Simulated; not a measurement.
# Charge state 0 of Ru_Al in AlN (F-43m), part 2 of 2

One charge state (0) of a substitutional impurity in AlN (F-43m), run in a cell of 54 host atoms with 1 Al taken out and 1 Ru put in.

Plane-wave PAW DFT, r2SCAN; relaxation and single points of a defect supercell.

So far: Set-up; Geometry, r2SCAN.

### Step 2. Geometry, r2SCAN (continued)

Level of this step: plane-wave PAW DFT, r2SCAN; relaxation of all atoms of a defect supercell; PAW set soft_1.

Relaxation path:

| step | energy less that of the first step (eV) | largest force component (eV/Å) |
| --- | --- | --- |
| 1 | 0.0000 | 2.8062 |
| 2 | -1.7789 | 1.1587 |
| 3 | -2.2457 | 0.8598 |
| 4 | -2.3044 | 0.2362 |
| 5 | -2.3118 | 0.1415 |
| 6 | -2.3148 | 0.0499 |
| 7 | -2.3155 | 0.0267 |
| 8 | -2.3149 | 0.0720 |
| 9 | -2.3157 | 0.0077 |

Relaxation step 8 was tried and not accepted.

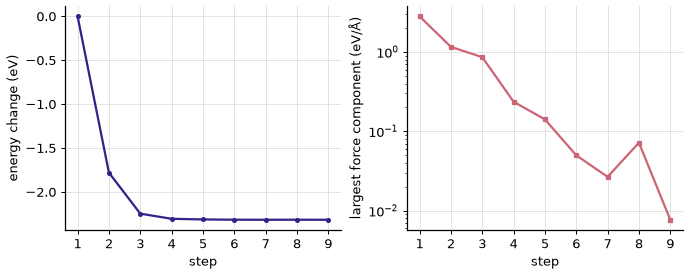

Energy and largest force along the relaxation.

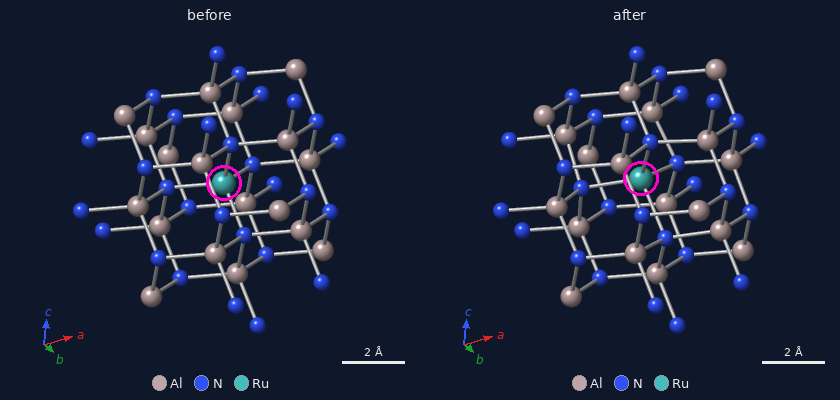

Before and after: the atoms that start within 5 Å of the centre. Ru35, which moves most, is ringed if it is among them.

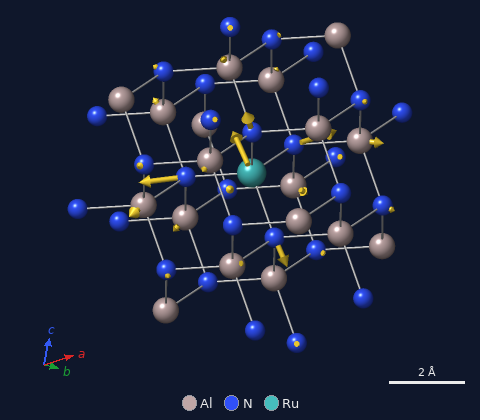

Displacements in the relaxation from the typed sites near the centre, exaggerated, the mean shift taken out; the longest in the cell stands for 0.22 Å.

The atoms that moved most (Å, from the sites as typed, ahead of the random displacement, the mean shift of all atoms taken out):

| atom | dx | dy | dz | length |
| --- | --- | --- | --- | --- |
| Ru35 | 0.195 | 0.077 | -0.066 | 0.220 |
| N36 | 0.063 | 0.122 | 0.148 | 0.202 |
| N18 | 0.035 | -0.110 | -0.136 | 0.178 |
| N30 | -0.048 | 0.056 | -0.083 | 0.111 |
| N34 | -0.043 | -0.061 | 0.079 | 0.109 |
| Al17 | -0.050 | -0.043 | -0.040 | 0.077 |
| Al53 | -0.039 | 0.030 | 0.045 | 0.067 |
| Al23 | 0.013 | -0.003 | 0.047 | 0.049 |

The largest force component ends at 0.0077 eV/Å, within the tolerance of 0.02 eV/Å. The energy fell by 2.32 eV, counted from the randomly displaced start.

Neighbours of Ru35 at the end:

| atom | distance (Å) |
| --- | --- |
| N18 | 1.964 |
| N36 | 1.981 |
| N30 | 2.040 |
| N34 | 2.195 |
| Al31 | 2.916 |
| Al13 | 2.933 |
| Al25 | 3.006 |
| Al5 | 3.044 |
| Al23 | 3.049 |

### Step 3. Single point

The relaxed structure is kept and the sampling changed to a 2×2×2 shifted mesh. This run also reports how far each state near the gap is spread, and the spin density at the nuclei.

The sampling is now a 2×2×2 shifted mesh.

q0_M3.point/input.yaml

```yaml
crystal:
  checkpoint: "../q0_M3.relax.run"
  host: checkpoint
basis:
  ecutwfc: 500
  xc_grid: 2
hamiltonian:
  xc: r2scan
  pseudopotentials: { kind: paw, paw: { folder: soft_1 } }
kpoints:
  mp_grid: { grid: [2, 2, 2], shift: [0.5, 0.5, 0.5] }
magnetization:
  spin_polarized: true
  initial_magnetization: 3
  spin_locking: { lock_magnetization: hard }
scf:
  occupations: { method: fermi_dirac, width: 0.01 }
  max_iter: 100
output:
  forces: true
  eigenvalues: true
  charged_corrections:
    epsilon: 4.64
    static_epsilon: 8.51
    defect_position: [0.333333, 0.666667, 0.666667]
  eigenstates: { localisation: true }
  populations: true
  efg: {}
checkpoint:
  read: "../q0_M3.relax.run"
  write: "../q0_M3.point.run"
  compress: false
  write_wavefunctions: false
  write_every: 100000
```

Launch:

```console
$ dft run input.yaml --threads 4 --pin off --max-ram 7536MiB --backend cpu --events-out ev --progress --plain --runs-dir out
```

Numbers of over 12 decimals in the logs are rounded to 6 here.

The program printed:

```text
[...]
crystal.checkpoint: the structure is that of <dir>, a `relax` run, at its step 9: its result, under r2scan at a charge of 0 e; 54 atoms read, 1 with a starting moment; crystal.structure_sha256 for this input is
Ru: output.efg is read without spin–orbit coupling, which moves field gradients at and beside such atoms by some per cent and up to a factor of two; PAW files take it under magnetization.noncollinear and magnetization.spin_orbit
[...]
Crystal: 54 atoms, lattice volume = 563.102 Å³
Basis set: ecut = 500 eV, 14331 PW (Γ), exchange–correlation on 144×144×144 points (8 copies of the dense FFT grid, shifted against one another)
Bands: 170, of which v1, the nominal top of the filled ones, is band 115 counted from 1 (114 counted from 0)
Symmetry: 1 space group operations
[...]
k-points: 4 of 8 (time reversal used)
[...]
Stability of the state it starts from, as read at its close in the collinear treatment: not read, because the mixer in use, unlike msr1, does not test its closes by its own steps (another_mixer); its run was given moments
Starting moments: Σ|m| = 3 μB on 1 of 54 sites; this step starts from the density that it was given
[...]
SCF iter  13: F=-30410.909733 eV  HF=-30410.909733 eV  |F-HF|=2.20e-8  |Δ(HF+E_count)|=   1.34e-7  Δρ=2.30e-6 (↑1.89e-6 ↓2.30e-6)  dr2=3.96e-8  dr2_τ=9.25e-10  dr2_m=3.90e-9  M=3.000 μB ∫|m|=3.123 μB  ethr=4.37e-11  ⟨swp⟩=11.0  Hψ=6594  notcnv=0
SCF 1 converged in 13 iterations: F = -30410.909733 eV  dr2 = 3.96e-8
[...]
this state was not tested for a lower state beside it, because the mixer in use, unlike msr1, does not test its closes by its own steps (another_mixer; see scf.mixing.algorithm and scf.lower_state_search)
SCF converged after 13 iterations
Magnetization: 3.0000 μB (116.0000 up, 113.0000 down)
Absolute magnetization: 3.1259 μB (∫|ρ↑−ρ↓|, with the PAW one-centre terms)
[...]
Per-site moments (μB) at R_I (Å): [(0.000172235, 0.777492), (0.000308585, 0.778931), (8.36661095010652e-5, 0.779728), [... 51 left out ...]
Free energy (F): -30410.909733 eV
[...]
Internal energy: -30410.909733 eV  (E = F + TS)
E sigma→0 (E₀):  -30410.909733 eV
Fermi energy:    9.378779 (↑ 9.379173, ↓ 9.295533) eV
[...]
--- Forces (eV/Å), atoms counted from 1 ---
  atom   1  Al     0.06148644     0.03390341     0.04870651
  atom   2  N     -0.05292727    -0.04236127    -0.03949089
  [... 15 atoms left out ...]
  atom  18  N     -0.03511746    -0.08513154    -0.01812181
  [... 6 atoms left out ...]
  atom  25  Al    -0.04711234     0.04619396     0.00451580
  [... 3 atoms left out ...]
  atom  29  Al     0.07698504     0.01034697     0.05660770
  atom  30  N      0.06712727     0.03722237     0.03861288
  [... 2 atoms left out ...]
  atom  33  Al     0.06667316     0.05162820     0.04028493
  atom  34  N      0.06754947    -0.03846747    -0.13697909
  atom  35  Ru     0.08375040    -0.03028299     0.19557865
  atom  36  N     -0.19898969     0.06177380    -0.17312685
  [... 10 atoms left out ...]
  atom  47  Al     0.02421432     0.05418415    -0.04573891
  [... 3 atoms left out ...]
  atom  51  Al     0.03138578     0.00281015     0.03512862
  [... 3 atoms left out ...]
  max |Σ_I F_I| component: 1.65e-2 eV/Å
--- PAW observables at the nuclei: V_zz in 10²¹ V/m², potentials from the cell's mean, atoms counted from 1 ---
  [... 34 lines on atoms farther from the defect left out ...]
  atom  18  N  V_zz =    +2.516070   η = 0.4696   by run symmetry: allowed
            electrostatic potential = -516.380489 V   contact ρ = 1412.092739 e/Å³   contact ρ_s (e/Å³): all electrons +0.240100, valence +0.412477
  [... 12 lines on atoms farther from the defect left out ...]
  atom  25  Al V_zz =    -0.485062   η = 0.5092   by run symmetry: allowed
[...]
atom  29  Al V_zz =    +0.550453   η = 0.6409   by run symmetry: allowed
[...]
atom  30  N  V_zz =    +4.598593   η = 0.3684   by run symmetry: allowed
[...]
atom  33  Al V_zz =    -0.635068   η = 0.1721   by run symmetry: allowed
[...]
atom  34  N  V_zz =    +2.015417   η = 0.4721   by run symmetry: allowed
[...]
atom  35  Ru V_zz =   -17.030907   η = 0.1391   by run symmetry: allowed
[...]
atom  36  N  V_zz =    +1.656506   η = 0.4724   by run symmetry: allowed
[...]
atom  47  Al V_zz =    +0.613170   η = 0.6907   by run symmetry: allowed
[...]
atom  51  Al V_zz =    -0.747959   η = 0.2436   by run symmetry: allowed
[...]
--- Band table (eV; the first three rows and the last of 8) ---
[...]
[... further k-points left out ...]
--- Löwdin populations: 54 sites ---
  site symbol       q [e]    m [muB]
     0     Al      1.8888     0.0011
     1      N      6.0469     0.0005
  [... 15 atoms left out ...]
    17      N      5.9245     0.1719
  [... 6 atoms left out ...]
    24     Al      1.9144     0.0195
  [... 3 atoms left out ...]
    28     Al      1.8949     0.0089
    29      N      5.9087     0.0421
  [... 2 atoms left out ...]
    32     Al      1.9008     0.0062
    33      N      6.0057     0.2194
    34     Ru     14.9728     1.9834
    35      N      5.9551     0.2034
  [... 10 atoms left out ...]
    46     Al      1.8983     0.0074
  [... 3 atoms left out ...]
    50     Al      1.9025     0.0050
  [... 3 atoms left out ...]
  spilling = 0.007882 (of n_electrons = 229.000000)
```

Run time: 2.2 min. Hardware: 4 threads of Arm Neoverse V1, shared host; peak memory 3.1 GiB; 8.7 min of CPU time.

Reading the cycles: dr2 is the Hartree energy of the density residual (eV), the measure of convergence; HF is the Harris–Foulkes estimate of the energy, which meets the free energy F at convergence.

Under r2SCAN at a 2×2×2 shifted mesh the largest force component on this structure is 0.20 eV/Å, so it isn't at rest in these settings.

From eigenstates.tsv, first k-point; energies on the run's zero. The participation number counts the atoms that a state is spread over, of 54; bands count from 0.

| spin | band | energy (eV) | occupation | participation | largest share on | share |
| --- | --- | --- | --- | --- | --- | --- |
| down | 107 | 6.665 | 1.00 | 29.5 | N42 | 0.05 |
| down | 108 | 6.718 | 1.00 | 31.6 | N32 | 0.07 |
| down | 109 | 6.730 | 1.00 | 30.3 | N34 | 0.06 |
| down | 110 | 6.918 | 1.00 | 29.2 | N40 | 0.06 |
| down | 111 | 6.929 | 1.00 | 27.8 | N44 | 0.06 |
| down | 112 | 8.838 | 1.00 | 2.2 | Ru35 | 0.67 |
| down | 113 | 9.639 | 0.00 | 2.1 | Ru35 | 0.68 |
| down | 114 | 10.384 | 0.00 | 4.2 | Ru35 | 0.46 |
| down | 115 | 10.681 | 0.00 | 4.0 | Ru35 | 0.48 |
| down | 116 | 10.740 | 0.00 | 4.1 | Ru35 | 0.47 |
| down | 117 | 12.279 | 0.00 | 47.6 | Al37 | 0.03 |
| up | 110 | 6.891 | 1.00 | 26.8 | N40 | 0.07 |
| up | 111 | 6.909 | 1.00 | 26.1 | N44 | 0.07 |
| up | 112 | 7.544 | 1.00 | 4.2 | Ru35 | 0.46 |
| up | 113 | 8.126 | 1.00 | 2.5 | Ru35 | 0.62 |
| up | 114 | 9.093 | 1.00 | 4.8 | Ru35 | 0.41 |
| up | 115 | 9.135 | 1.00 | 4.9 | Ru35 | 0.40 |
| up | 116 | 9.846 | 0.00 | 4.4 | Ru35 | 0.43 |
| up | 117 | 12.213 | 0.00 | 50.1 | Ru35 | 0.03 |
| up | 118 | 12.283 | 0.00 | 47.9 | Al11 | 0.03 |
| up | 119 | 12.344 | 0.00 | 48.2 | Al11 | 0.04 |
| up | 120 | 12.364 | 0.00 | 49.2 | Al15 | 0.03 |

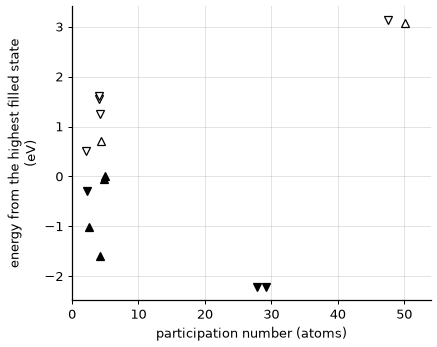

States next to the filling edge at the first k-point: energy against spread. Filled marks are occupied, open marks empty; triangles up and down are the spins.

Under r2SCAN at the first k-point of a 2×2×2 shifted mesh, the highest filled state is spin up, spread over 5 of 54 atoms, and the lowest empty one, 0.50 eV above it, is spin down, spread over 2 of 54 atoms.

Löwdin populations of the atoms near the centre, and their excess over far atoms of the same element, which can also hold differences between inequivalent host sites (the log counts sites from 0):

| atom | distance from the centre (Å) | electrons | excess |
| --- | --- | --- | --- |
| Ru35 | 0.22 | 14.973 | - |
| N30 | 2.00 | 5.909 | -0.140 |
| N34 | 2.00 | 6.006 | -0.043 |
| N18 | 2.05 | 5.924 | -0.124 |
| N36 | 2.09 | 5.955 | -0.094 |
| Al33 | 3.08 | 1.901 | 0.014 |
| Al51 | 3.09 | 1.903 | 0.016 |
| Al47 | 3.09 | 1.898 | 0.011 |

The largest moments in the atoms' spheres: Ru35 1.37, N34 0.14, N36 0.13, N18 0.11, N30 0.03, N54 0.02 μB.

Isotropic hyperfine couplings from the contact spin densities (Fermi contact term with core polarisation, no dipolar part), the largest:

| atom | isotope | distance from the centre (Å) | contact spin density (e/Å³) | A (MHz) |
| --- | --- | --- | --- | --- |
| Ru35 | 101Ru | 0.22 | -3.89 | 44.3 |
| N34 | 14N | 2.00 | 0.687 | 11.0 |
| Al47 | 27Al | 3.09 | 0.137 | 7.9 |
| Al29 | 27Al | 3.10 | 0.135 | 7.8 |
| Al5 | 27Al | 3.12 | 0.117 | 6.7 |
| Al17 | 27Al | 3.15 | 0.0862 | 5.0 |
| N36 | 14N | 2.09 | 0.302 | 4.8 |
| Al23 | 27Al | 3.13 | 0.0816 | 4.7 |
| Al13 | 27Al | 3.11 | 0.0783 | 4.5 |
| Al33 | 27Al | 3.08 | 0.0721 | 4.1 |

From the caveats of place-levels on the r2SCAN run of this state at a 2×2×2 shifted mesh, each cut to its opening words:

- charge 0 (3 μB): its alignment with the host at atomic sites is doubtful: the mean over the far sites moves by +0.0896 eV from their farther parts to their nearer, more than [...]
- charge 0 (3 μB): flagged: stability check not made

### Step 4. Outcome

```json
{"charge": "0", "total moment": "3.00 μB, locked in the input", "energy over the lowest state of this charge, uncorrected": "0.33 eV", "energy gained in the first finished relaxation of this state as set up": "2.32 eV, from the randomly displaced start", "largest displacement from the ideal sites": "0.22 Å", "neighbours of Ru35": "N 1.96, N 1.98, N 2.04, N 2.19, Al 2.92, Al 2.93 Å", "move of Ru35 off its site": "0.22 Å", "highest filled state at the first k-point": "spin up, spread over 5 of 54 atoms", "lowest empty state at the first k-point": "0.50 eV above it, spin down, spread over 2 of 54 atoms", "largest moment in an atom's sphere": "1.37 μB on Ru35"}
```

At charge 0 the cell relaxes by 2.32 eV from its start (a figure that depends in part on that start) in its first finished relaxation; after the last one (r2SCAN) atoms stand up to 0.22 Å from the ideal sites; at the first k-point the highest filled state is spread over 5 of 54 atoms and the lowest empty one lies 0.50 eV above it. place-levels (r2SCAN) holds charge 0 at 1 μB (lowest), 5 μB (0.17 eV over the lowest) and 3 μB (0.33 eV over the lowest), and puts (+1/0) at 2.48 eV and (0/−1) at 3.01 eV above the valence top, with a gap of 3.92 eV. Another run of this charge, with another spin or start, lies 0.33 eV lower under r2SCAN at a 2×2×2 shifted mesh, so this is not the ground state. The energy fell by 2.316 eV from the randomly displaced start; against the sites as typed, Ru35 ends farthest off, by 0.22 Å, once the mean shift is taken out. Keep in mind: r2SCAN makes the gap too small and tends to spread out bound carriers; spin–orbit coupling, which can matter with heavy atoms, is left out; force components of up to 0.20 eV/Å remain in a run at the final settings.

[Logs are printed without paths, hosts, clocks, repeated set-up lines and the standing remarks that a program may print on its own settings, such as how far it seeks lower states.]

[Hosts, paths, dates, database ids (printed as entryN), source tags and the programs' standing remarks are cut or masked in the printed files.]

[A defect's name tells the site on which it was built; relaxed atoms can leave that site.]

[For some hosts the program warned that the k-mesh of the response run may be too coarse for force constants and the static dielectric constant; such warnings are not shown here.]
